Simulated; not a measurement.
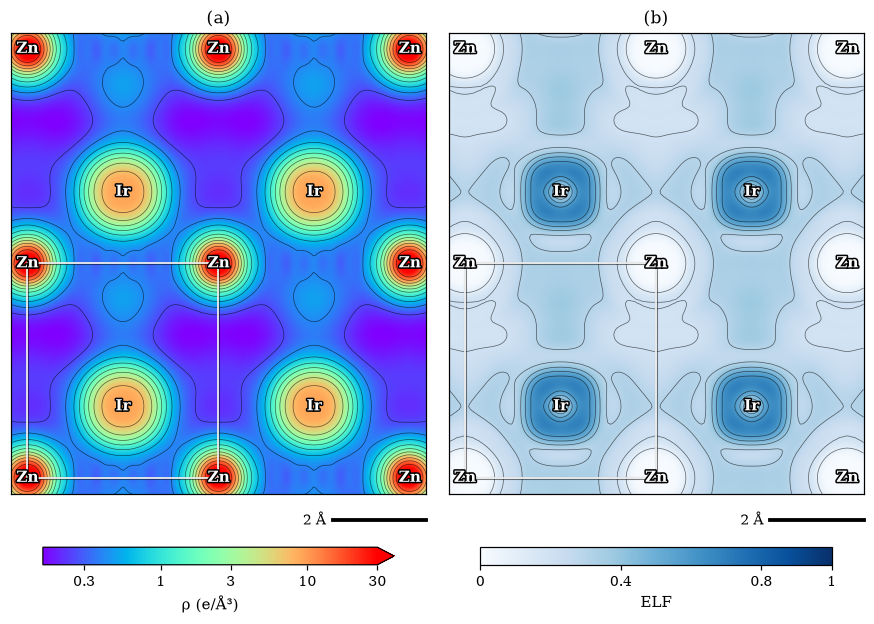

*ZnIr. (a) valence charge density (pseudo); (b) electron localisation function on the (110) plane of the conventional cell.*

Space group P-6m2; a structure from a database of computed crystals, not necessarily the ambient phase; computed pressure about 18 GPa in this cell; computed without spin polarisation.

The calculation used DFT LDA, scalar-relativistic, plane waves, PAW.

In a PAW calculation such maps are meaningful between the atoms, not at the nuclei.

### What does the map show?

- The section cuts through Zn and Ir sites.
- Zn–Ir (2.56 Å): ρ is about 0.43 e/Å³ halfway; the ELF is about 0.30 at the midpoint.
- Between the atoms the lowest density in this plane is 0.16 e/Å³.
- The features right at Ir lie inside the PAW spheres, where the map follows smoothed inner orbitals and isn't to be read closely.

Cost: a run of the LDA single point behind this (2 atoms in its input) needed 20 s (wall time) on one thread of Arm Neoverse V1, with a peak memory of 0.43 GiB. The host was shared, and the program was a development build.
